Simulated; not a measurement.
# The substitutional impurity Ga_Si in Si3N4 (P6_3/m) at charge −1

One charge state (−1) of a substitutional impurity in Si3N4 (P6_3/m), run in a cell of 126 host atoms with 1 Si taken out and 1 Ga put in.

Program: an electronic-structure code. Level of theory: plane-wave PAW DFT, PBEsol; relaxation and single points of a defect supercell at fixed charge in a uniform background. Results are calculated unless marked as measured.

## Step 1: Set-up

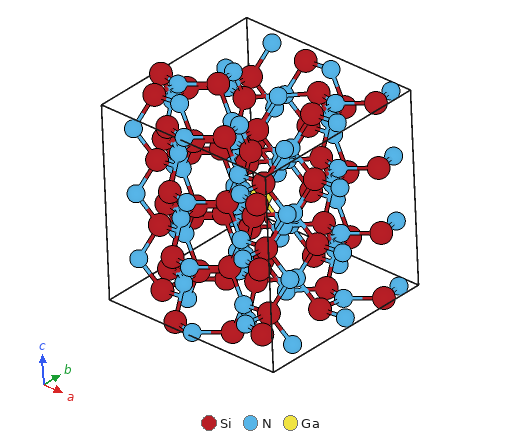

The starting structure, seen slightly off an axis (silicon red, nitrogen blue, gallium yellow). Some periodic images of atoms are drawn too.

The cell holds 126 atoms: 53 Si, 72 N and 1 Ga. Its edges and angles: a = 13.206 Å, b = 13.206 Å, c = 8.731 Å, α = 90.0°, β = 90.0°, γ = 120.0°. It derives from Si3N4 (space group P6_3/m). Nearest the centre at fractional (0.353, 0.473, 0.583): Ga44 at 0.00 Å, N62 at 1.73 Å, N113 at 1.74 Å, N71 at 1.74 Å, N67 at 1.74 Å, Si86 at 2.91 Å, Si2 at 2.91 Å, Si56 at 3.00 Å. The cell carries charge −1.

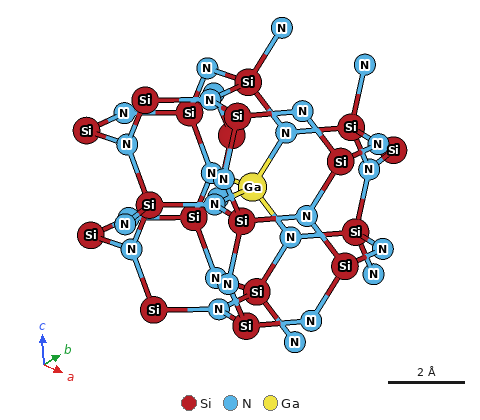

The atoms within 5 Å of the centre.

Known beforehand: the electronic dielectric constant, (4.29, 4.29, 4.37), and the static one, (8.29, 8.29, 8.25), from a response run on this crystal (DFPT, PBEsol) at that run's own cell.

The cell's shortest repeat is 8.7 Å.

## Step 2: Relaxation, PBEsol

Random displacements of about 0.05 Å break the site symmetry at the start, so that the relaxation can reach a distorted minimum if there is one. Forces are taken at one point at (¼, ¼, ¼). The cell holds 1 electron more than the neutral one, with a uniform background that keeps it neutral on the whole.

The input, qm1.relax/input.yaml:

```yaml
crystal:
  lattice:
    - [11.43668588, 6.60297367, 0.0]
    - [-11.43668588, 6.60297367, 0.0]
    - [0.0, 0.0, 8.73076733]
  atoms:
    - { symbol: Si, position: [0.01950046, 0.80655545, 0.25] }
    - { symbol: Si, position: [0.3528338, 0.47322211, 0.25] }
    - { symbol: Si, position: [0.68616713, 0.13988878, 0.25] }
    - { symbol: Si, position: [0.21294502, 0.01950046, 0.08333333] }
    - { symbol: Si, position: [0.54627835, 0.68616713, 0.08333333] }
    - { symbol: Si, position: [0.87961168, 0.3528338, 0.08333333] }
    - { symbol: Si, position: [0.13988878, 0.45372165, 0.08333333] }
    - { symbol: Si, position: [0.47322211, 0.12038832, 0.08333333] }
    - { symbol: Si, position: [0.80655545, 0.78705498, 0.08333333] }
    - { symbol: Si, position: [0.19344455, 0.21294502, 0.25] }
    - { symbol: Si, position: [0.52677789, 0.87961168, 0.25] }
    - { symbol: Si, position: [0.86011122, 0.54627835, 0.25] }
    - { symbol: Si, position: [0.12038832, 0.6471662, 0.25] }
    - { symbol: Si, position: [0.45372165, 0.31383287, 0.25] }
    - { symbol: Si, position: [0.78705498, 0.98049954, 0.25] }
    - { symbol: Si, position: [0.31383287, 0.86011122, 0.08333333] }
    - { symbol: Si, position: [0.6471662, 0.52677789, 0.08333333] }
    - { symbol: Si, position: [0.98049954, 0.19344455, 0.08333333] }
    - { symbol: "N", position: [0.0, 0.66666667, 0.25] }
    - { symbol: "N", position: [0.33333333, 0.33333333, 0.25] }
    - { symbol: "N", position: [0.66666667, 0.0, 0.25] }
    - { symbol: "N", position: [0.0, 0.33333333, 0.08333333] }
    - { symbol: "N", position: [0.33333333, 0.0, 0.08333333] }
    - { symbol: "N", position: [0.66666667, 0.66666667, 0.08333333] }
    - { symbol: "N", position: [0.21345843, 0.45653274, 0.25] }
    - { symbol: "N", position: [0.54679176, 0.12319941, 0.25] }
    - { symbol: "N", position: [0.8801251, 0.78986608, 0.25] }
    - { symbol: "N", position: [0.09025902, 0.8801251, 0.08333333] }
    - { symbol: "N", position: [0.42359235, 0.54679176, 0.08333333] }
    - { symbol: "N", position: [0.75692569, 0.21345843, 0.08333333] }
    - { symbol: "N", position: [0.12319941, 0.57640765, 0.08333333] }
    - { symbol: "N", position: [0.45653274, 0.24307431, 0.08333333] }
    - { symbol: "N", position: [0.78986608, 0.90974098, 0.08333333] }
    - { symbol: "N", position: [0.21013392, 0.09025902, 0.25] }
    - { symbol: "N", position: [0.54346726, 0.75692569, 0.25] }
    - { symbol: "N", position: [0.87680059, 0.42359235, 0.25] }
    - { symbol: "N", position: [0.1198749, 0.21013392, 0.08333333] }
    - { symbol: "N", position: [0.45320824, 0.87680059, 0.08333333] }
    - { symbol: "N", position: [0.78654157, 0.54346726, 0.08333333] }
    - { symbol: "N", position: [0.24307431, 0.78654157, 0.25] }
    - { symbol: "N", position: [0.57640765, 0.45320824, 0.25] }
    - { symbol: "N", position: [0.90974098, 0.1198749, 0.25] }
    - { symbol: Si, position: [0.01950046, 0.80655545, 0.58333333] }
    - { symbol: Ga, position: [0.3528338, 0.47322211, 0.58333333] }
    - { symbol: Si, position: [0.68616713, 0.13988878, 0.58333333] }
    - { symbol: Si, position: [0.21294502, 0.01950046, 0.41666667] }
    - { symbol: Si, position: [0.54627835, 0.68616713, 0.41666667] }
    - { symbol: Si, position: [0.87961168, 0.3528338, 0.41666667] }
    - { symbol: Si, position: [0.13988878, 0.45372165, 0.41666667] }
    - { symbol: Si, position: [0.47322211, 0.12038832, 0.41666667] }
    - { symbol: Si, position: [0.80655545, 0.78705498, 0.41666667] }
    - { symbol: Si, position: [0.19344455, 0.21294502, 0.58333333] }
    - { symbol: Si, position: [0.52677789, 0.87961168, 0.58333333] }
    - { symbol: Si, position: [0.86011122, 0.54627835, 0.58333333] }
    - { symbol: Si, position: [0.12038832, 0.6471662, 0.58333333] }
    - { symbol: Si, position: [0.45372165, 0.31383287, 0.58333333] }
    - { symbol: Si, position: [0.78705498, 0.98049954, 0.58333333] }
    - { symbol: Si, position: [0.31383287, 0.86011122, 0.41666667] }
    - { symbol: Si, position: [0.6471662, 0.52677789, 0.41666667] }
    - { symbol: Si, position: [0.98049954, 0.19344455, 0.41666667] }
    - { symbol: "N", position: [0.0, 0.66666667, 0.58333333] }
    - { symbol: "N", position: [0.33333333, 0.33333333, 0.58333333] }
    - { symbol: "N", position: [0.66666667, 0.0, 0.58333333] }
    - { symbol: "N", position: [0.0, 0.33333333, 0.41666667] }
    - { symbol: "N", position: [0.33333333, 0.0, 0.41666667] }
    - { symbol: "N", position: [0.66666667, 0.66666667, 0.41666667] }
    - { symbol: "N", position: [0.21345843, 0.45653274, 0.58333333] }
    - { symbol: "N", position: [0.54679176, 0.12319941, 0.58333333] }
    - { symbol: "N", position: [0.8801251, 0.78986608, 0.58333333] }
    - { symbol: "N", position: [0.09025902, 0.8801251, 0.41666667] }
    - { symbol: "N", position: [0.42359235, 0.54679176, 0.41666667] }
    - { symbol: "N", position: [0.75692569, 0.21345843, 0.41666667] }
    - { symbol: "N", position: [0.12319941, 0.57640765, 0.41666667] }
    - { symbol: "N", position: [0.45653274, 0.24307431, 0.41666667] }
    - { symbol: "N", position: [0.78986608, 0.90974098, 0.41666667] }
    - { symbol: "N", position: [0.21013392, 0.09025902, 0.58333333] }
    - { symbol: "N", position: [0.54346726, 0.75692569, 0.58333333] }
    - { symbol: "N", position: [0.87680059, 0.42359235, 0.58333333] }
    - { symbol: "N", position: [0.1198749, 0.21013392, 0.41666667] }
    - { symbol: "N", position: [0.45320824, 0.87680059, 0.41666667] }
    - { symbol: "N", position: [0.78654157, 0.54346726, 0.41666667] }
    - { symbol: "N", position: [0.24307431, 0.78654157, 0.58333333] }
    - { symbol: "N", position: [0.57640765, 0.45320824, 0.58333333] }
    - { symbol: "N", position: [0.90974098, 0.1198749, 0.58333333] }
    - { symbol: Si, position: [0.01950046, 0.80655545, 0.91666667] }
    - { symbol: Si, position: [0.3528338, 0.47322211, 0.91666667] }
    - { symbol: Si, position: [0.68616713, 0.13988878, 0.91666667] }
    - { symbol: Si, position: [0.21294502, 0.01950046, 0.75] }
    - { symbol: Si, position: [0.54627835, 0.68616713, 0.75] }
    - { symbol: Si, position: [0.87961168, 0.3528338, 0.75] }
    - { symbol: Si, position: [0.13988878, 0.45372165, 0.75] }
    - { symbol: Si, position: [0.47322211, 0.12038832, 0.75] }
    - { symbol: Si, position: [0.80655545, 0.78705498, 0.75] }
    - { symbol: Si, position: [0.19344455, 0.21294502, 0.91666667] }
    - { symbol: Si, position: [0.52677789, 0.87961168, 0.91666667] }
    - { symbol: Si, position: [0.86011122, 0.54627835, 0.91666667] }
    - { symbol: Si, position: [0.12038832, 0.6471662, 0.91666667] }
    - { symbol: Si, position: [0.45372165, 0.31383287, 0.91666667] }
    - { symbol: Si, position: [0.78705498, 0.98049954, 0.91666667] }
    - { symbol: Si, position: [0.31383287, 0.86011122, 0.75] }
    - { symbol: Si, position: [0.6471662, 0.52677789, 0.75] }
    - { symbol: Si, position: [0.98049954, 0.19344455, 0.75] }
    - { symbol: "N", position: [0.0, 0.66666667, 0.91666667] }
    - { symbol: "N", position: [0.33333333, 0.33333333, 0.91666667] }
    - { symbol: "N", position: [0.66666667, 0.0, 0.91666667] }
    - { symbol: "N", position: [0.0, 0.33333333, 0.75] }
    - { symbol: "N", position: [0.33333333, 0.0, 0.75] }
    - { symbol: "N", position: [0.66666667, 0.66666667, 0.75] }
    - { symbol: "N", position: [0.21345843, 0.45653274, 0.91666667] }
    - { symbol: "N", position: [0.54679176, 0.12319941, 0.91666667] }
    - { symbol: "N", position: [0.8801251, 0.78986608, 0.91666667] }
    - { symbol: "N", position: [0.09025902, 0.8801251, 0.75] }
    - { symbol: "N", position: [0.42359235, 0.54679176, 0.75] }
    - { symbol: "N", position: [0.75692569, 0.21345843, 0.75] }
    - { symbol: "N", position: [0.12319941, 0.57640765, 0.75] }
    - { symbol: "N", position: [0.45653274, 0.24307431, 0.75] }
    - { symbol: "N", position: [0.78986608, 0.90974098, 0.75] }
    - { symbol: "N", position: [0.21013392, 0.09025902, 0.91666667] }
    - { symbol: "N", position: [0.54346726, 0.75692569, 0.91666667] }
    - { symbol: "N", position: [0.87680059, 0.42359235, 0.91666667] }
    - { symbol: "N", position: [0.1198749, 0.21013392, 0.75] }
    - { symbol: "N", position: [0.45320824, 0.87680059, 0.75] }
    - { symbol: "N", position: [0.78654157, 0.54346726, 0.75] }
    - { symbol: "N", position: [0.24307431, 0.78654157, 0.91666667] }
    - { symbol: "N", position: [0.57640765, 0.45320824, 0.91666667] }
    - { symbol: "N", position: [0.90974098, 0.1198749, 0.91666667] }
  host:
    repeats: [1, 1, 3]
    atoms:
      - { symbol: Si, position: [0.01950046, 0.80655545, 0.75] }
      - { symbol: Si, position: [0.3528338, 0.47322211, 0.75] }
      # ... 40 more atoms of the perfect host
total_charge: -1
basis:
  ecutwfc: 420
  xc_grid: 2
hamiltonian:
  xc: pbesol
  pseudopotentials: { kind: paw, paw: { folder: soft_1 }, xc_functional: pbe }
kpoints:
  mp_grid: { grid: [1, 1, 1], shift: [0.25, 0.25, 0.25] }
scf:
  occupations: { method: fixed }
  max_iter: 100
output:
  forces: true
  charged_corrections:
    epsilon: [4.29, 4.29, 4.37]
    static_epsilon: [8.29, 8.29, 8.25]
    defect_position: [0.352834, 0.473222, 0.583333]
relax:
  f_tol: 0.02
  max_steps: 80
  random_displacement: { amplitude: 0.05, seed: 773 }
checkpoint:
  write: "../qm1.relax.run"
  compress: false
  write_wavefunctions: true
  write_every: 100000
```

Run with:

```bash
$ dft run input.yaml --threads 4 --pin off --max-ram 15073MiB --backend cpu --events-out ev --progress --plain --runs-dir out
```

Numbers of over 12 decimals in the logs are rounded to 6 here.

The log of the run:

```text
[... repeated set-up lines and file paths are left out, and long positions are rounded to six places ...]
Engine: dft, x86_64-unknown-linux-gnu
Pseudopotentials: kind: paw
Pseudopotential: Si, paw, valence charge 4, recommended cutoff 420 eV (normal), soft_1/Si.paw
Pseudopotential: N, paw, valence charge 5, recommended cutoff 420 eV (normal), soft_1/N.paw
Pseudopotential: Ga, paw, valence charge 13, recommended cutoff 420 eV (normal), soft_1/Ga.paw
Functional definition: PBEsol
  exchange = pbesol_x
  correlation = pbesol_c
Crystal: 126 atoms, lattice volume = 1318.628 Å³
Basis set: ecut = 420 eV, 25805 PW (Γ), exchange–correlation on 180×180×120 points (8 copies of the dense FFT grid, shifted against one another)
Bands: 419, of which v1, the nominal top of the filled ones, is band 293 counted from 1 (292 counted from 0)
Symmetry: 1 space group operations
k-points: 1
Non-local potential: Si, projectors of the file, l = 0: 2, l = 1: 2, l = 2: 1
Non-local potential: N, projectors of the file, l = 0: 2, l = 1: 2, l = 2: 1
Non-local potential: Ga, projectors of the file, l = 0: 2, l = 1: 2, l = 2: 3, l = 3: 1
PAW form: soft (Blöchl's): semilocal exchange-correlation on the pseudo side does not see the compensation charge
PAW frozen core: Si, regenerated for the run's functional, and the local potential with it (the file was generated under x = pbe(κ = 0.804, μ = 0.219515), c = pbe(β = 0.066725))
PAW frozen core: N, regenerated for the run's functional, and the local potential with it (the file was generated under x = pbe(κ = 0.804, μ = 0.219515), c = pbe(β = 0.066725))
PAW frozen core: Ga, regenerated for the run's functional, and the local potential with it (the file was generated under x = pbe(κ = 0.804, μ = 0.219515), c = pbe(β = 0.066725))
PAW one-centre angular grid: Si, 110 points (default); XC on 64 Gauss nodes
PAW one-centre angular grid: N, 110 points (default); XC on 64 Gauss nodes
PAW one-centre angular grid: Ga, 590 points (default); XC on 64 Gauss nodes
Initial density: superposition of atomic densities (chi_scale 0.1, normalization cell, long waves kept (reshape's long-wave potential 0.26 eV rms))
Initial wavefunctions: pseudopotential atomic-orbital guess
Functional: x = pbesol(κ = 0.804, μ = 0.123457), c = pbesol(β = 0.046)
SCF iter   1: F=—  HF=-64164.130896 eV  |F-HF|=—  |Δ(HF+E_count)|=         —  Δρ=1.47e-1  dr2=3.03e2  ethr=3.10e-3  ⟨swp⟩=6.0  Hψ=1660  notcnv=0  defer=123
preconditioner: auto → Resta (q_TF=auto, 2.383 Å⁻¹)  ε∞=3.5  [insulator: Δε(μ)=6.218 eV  Ē_g=15.527 eV  n_scr=282 (ndim 8)  ℏωp=24.8 eV  f_vac=0.011  ε∞_Penn≈3.5]
SCF iter   2: F=—  HF=-64072.448447 eV  |F-HF|=—  |Δ(HF+E_count)|=    9.17e1  Δρ=4.84e-2  dr2=1.87e1  ethr=3.10e-3  ⟨swp⟩=4.0  Hψ=950  notcnv=0  defer=122
SCF iter   3: F=—  HF=-64068.771297 eV  |F-HF|=—  |Δ(HF+E_count)|=    3.68e0  Δρ=2.35e-2  dr2=4.19e0  ethr=3.10e-3  ⟨swp⟩=2.0  Hψ=431  notcnv=0  defer=123
SCF iter   4: F=—  HF=-64068.102571 eV  |F-HF|=—  |Δ(HF+E_count)|=   6.69e-1  Δρ=2.79e-3  dr2=1.03e-1  ethr=7.15e-4  ⟨swp⟩=4.0  Hψ=525  notcnv=0  defer=123
SCF iter   5: F=—  HF=-64068.125337 eV  |F-HF|=—  |Δ(HF+E_count)|=   2.28e-2  Δρ=1.43e-3  dr2=2.98e-2  ethr=1.76e-5  ⟨swp⟩=3.0  Hψ=690  notcnv=0  defer=124
SCF iter   6: F=—  HF=-64068.128644 eV  |F-HF|=—  |Δ(HF+E_count)|=   3.31e-3  Δρ=3.70e-4  dr2=2.47e-3  ethr=5.08e-6  ⟨swp⟩=2.0  Hψ=551  notcnv=0  defer=124
SCF iter   7: F=—  HF=-64068.130213 eV  |F-HF|=—  |Δ(HF+E_count)|=   1.57e-3  Δρ=2.57e-4  dr2=9.06e-4  ethr=4.22e-7  ⟨swp⟩=2.0  Hψ=682  notcnv=0  defer=124
SCF iter   8: F=—  HF=-64068.130748 eV  |F-HF|=—  |Δ(HF+E_count)|=   5.35e-4  Δρ=7.22e-5  dr2=1.09e-4  ethr=1.55e-7  ⟨swp⟩=2.0  Hψ=555  notcnv=0  defer=124
SCF iter   9: F=—  HF=-64068.130960 eV  |F-HF|=—  |Δ(HF+E_count)|=   2.12e-4  Δρ=2.90e-5  dr2=1.20e-5  ethr=1.86e-8  ⟨swp⟩=2.0  Hψ=590  notcnv=0  defer=124
SCF iter  10: F=-64068.130968 eV  HF=-64068.130969 eV  |F-HF|=6.87e-7  |Δ(HF+E_count)|=   9.42e-6  Δρ=1.68e-5  dr2=3.42e-6  ethr=1.71e-9  ⟨swp⟩=5.0  Hψ=1232  notcnv=0
SCF 1 converged in 10 iterations: F = -64068.130968 eV  dr2 = 3.42e-6
  greatest PAW one-centre occupation: 0.996 electrons in one spin orbital (limit 2), on the Ga atom at site 43 (counted from 0), in its partial waves of l = 2
relax step   1: F+E_penalty+E_count = -64068.13096847 eV  Δ(F+E_penalty+E_count) = +0.000e0 eV  max|allowed force component| = 6.817e0 eV/Å  Δτ_max = 0.0000 Å  (10 SCF iters, dr2 threshold 1.00e-5 eV, accepted)
[...]
relax step   2: F+E_penalty+E_count = -64072.32470028 eV  Δ(F+E_penalty+E_count) = -4.194e0 eV  max|allowed force component| = 3.136e0 eV/Å  Δτ_max = 0.0845 Å  (6 SCF iters, dr2 threshold 1.00e-4 eV, accepted)
relax step   3: F+E_penalty+E_count = -64074.34645707 eV  Δ(F+E_penalty+E_count) = -2.022e0 eV  max|allowed force component| = 6.356e-1 eV/Å  Δτ_max = 0.1035 Å  (6 SCF iters, dr2 threshold 1.00e-4 eV, accepted)
relax step   4: F+E_penalty+E_count = -64074.39998263 eV  Δ(F+E_penalty+E_count) = -5.353e-2 eV  max|allowed force component| = 3.004e-1 eV/Å  Δτ_max = 0.0650 Å  (6 SCF iters, dr2 threshold 2.53e-5 eV, accepted)
relax step   5: F+E_penalty+E_count = -64074.40449529 eV  Δ(F+E_penalty+E_count) = -4.513e-3 eV  max|allowed force component| = 2.736e-1 eV/Å  Δτ_max = 0.0967 Å  (6 SCF iters, dr2 threshold 5.64e-6 eV, accepted)
relax step   6: F+E_penalty+E_count = -64074.41812146 eV  Δ(F+E_penalty+E_count) = -1.363e-2 eV  max|allowed force component| = 1.894e-2 eV/Å  Δτ_max = 0.0421 Å  (5 SCF iters, dr2 threshold 1.67e-5 eV, accepted)
[...]
relax step   7: F+E_penalty+E_count = -64074.41812214 eV  Δ(F+E_penalty+E_count) = -6.817e-7 eV  max|allowed force component| = 1.891e-2 eV/Å  Δτ_max = 0.0000 Å  (4 SCF iters, accepted)
NSCF: frozen V_eff on 1 k-points
the band table was solved once a step of the walk had ended and its energy, with any forces and stress, was formed, with the checks that follow a solve (2240 applications of the Hamiltonian). They found nothing against the state; [...]
SCF converged after 4 iterations
Free energy (F): -64074.418122 eV
Harris-Foulkes:  -64074.418122 eV  (|F-HF|=6.23e-9)
Internal energy: -64074.418122 eV  (E = F + TS)
E sigma→0 (E₀):  -64074.418122 eV
Fermi energy:    8.089954 eV
--- Per-component energies (eV) ---
  E_band       = 460.856938
  E_kinetic    = 12043.683413
  E_local      = -20244.352199  (includes V_loc(G=0)·N_el)
  E_nonlocal   = 3567.547533
  E_hartree    = 7632.368816
  E_xc         = -7392.688547
  E_vxc        = -8155.184681  (∫ρ·V_xc dr)
  E_paw        = -37257.190000  (= ΣΔE_a)
  E_vpaw       = -2015.641521  (= ΣTr[D̂ρ^β])
  E_aug_tail   = 0.064426  (compensation charges beyond the density's cutoff)
  E_ewald      = -22428.410375
  E_core_change = 4.558811  (= ΣΔE_core)
  E_smearing   = -0.000000  (= −TS)
  E_closure    = 0.000000  (closes the sum)
  E_deformation_potential = -16.316419  (in the stress; not in F)
  Σ components = -64074.418122   (vs F -64074.418122, Δ=0.00e0)
--- Forces (eV/Å), atoms counted from 1 ---
  atom   1  Si    -0.00262677     0.00384858     0.00040800
  atom   2  Si    -0.00090529     0.00348292    -0.01762261
  [... 41 atoms left out ...]
  atom  44  Ga    -0.01276203     0.01052509     0.00036569
  [... 2 atoms left out ...]
  atom  47  Si    -0.00643535    -0.00406645    -0.00070342
  [... 4 atoms left out ...]
  atom  52  Si     0.00122374     0.00102135     0.00071631
  [... 3 atoms left out ...]
  atom  56  Si    -0.00294725     0.00005120    -0.00025787
  [... 5 atoms left out ...]
  atom  62  N     -0.00100107    -0.00422264    -0.00073838
  [... 4 atoms left out ...]
  atom  67  N     -0.01388241    -0.00339907    -0.00056530
  [... 3 atoms left out ...]
  atom  71  N      0.00688176    -0.00641289     0.00493790
  [... 14 atoms left out ...]
  atom  86  Si    -0.00206333     0.00340112     0.01890891
  [... 26 atoms left out ...]
  atom 113  N      0.00584173    -0.00646340    -0.00677354
  [... 13 atoms left out ...]
  max |Σ_I F_I| component: 4.80e-5 eV/Å
--- Charged-cell corrections in eV (Makov–Payne, q = -1.000 e, ε = [8.290, 8.290, 8.250]) ---
  F (periodic)     = -64074.418122  (uncorrected; the corrections below are reported, never added to it)
  E_corr1          = +0.218289  (monopole, q²α_M/2ε̄L, of the cell on which ε is isotropic)
  F Makov-Payne    = -64074.199833  (F + E_corr1; no measured alignment; for a localised charge, not one spread in a band: unchecked)
  no potential alignment in this run, which stands beside a crystal: run the host's input off dft write-host-input, and read the two finished runs by dft place-levels (neither reads a slab, a wire or a sheet, whose cell leaves a vacuum)
--- Band table (eV) ---
  k-point 0: bands = ["-9.8432", "-9.7060", "-9.5721", "-9.2061", [... 411 left out ...] "17.2047", "17.2113", "17.2371", "17.2503"]
--- Relaxed structure (7 steps of the walk, 7 accepted, 0 SCFs on fresh bases) ---
  F+E_penalty+E_count = -64074.41812214 eV   max|allowed force component| = 1.891e-2 eV/Å
  atoms:
    - { symbol: Si, position: [0.019249, 0.806138, 0.249334] }
    - { symbol: Si, position: [0.353124, 0.475028, 0.249334] }
    [... 41 atoms left out ...]
    - { symbol: Ga, position: [0.355432, 0.474050, 0.583287] }
    [... 2 atoms left out ...]
    - { symbol: Si, position: [0.548143, 0.687678, 0.414273] }
    [... 4 atoms left out ...]
    - { symbol: Si, position: [0.192718, 0.210058, 0.583295] }
    [... 3 atoms left out ...]
    - { symbol: Si, position: [0.453497, 0.311471, 0.583294] }
    [... 5 atoms left out ...]
    - { symbol: N, position: [0.331578, 0.322000, 0.583320] }
    [... 4 atoms left out ...]
    - { symbol: N, position: [0.204170, 0.454273, 0.583277] }
    [... 3 atoms left out ...]
    - { symbol: N, position: [0.429769, 0.552261, 0.403434] }
    [... 14 atoms left out ...]
    - { symbol: Si, position: [0.353126, 0.475020, 0.917230] }
    [... 26 atoms left out ...]
    - { symbol: N, position: [0.429790, 0.552242, 0.763142] }
    [... 13 atoms left out ...]
```

Run time: 2.3 min. Hardware: 4 threads of Intel Xeon Platinum 8259CL at 2.50GHz (Skylake/Cascade Lake), shared host; peak memory 3.2 GiB; 8.5 min of CPU time.

(Part 1 of 2 ends here.)

[Logs are printed without paths, hosts, clocks, repeated set-up lines and the standing remarks that a program may print on its own settings, such as how far it seeks lower states.]

[Hosts, paths, dates, database ids (printed as entryN), source tags and the programs' standing remarks are cut or masked in the printed files.]

[A defect's name tells the site on which it was built; relaxed atoms can leave that site.]

[For some hosts the program warned that the k-mesh of the response run may be too coarse for force constants and the static dielectric constant; such warnings are not shown here.]
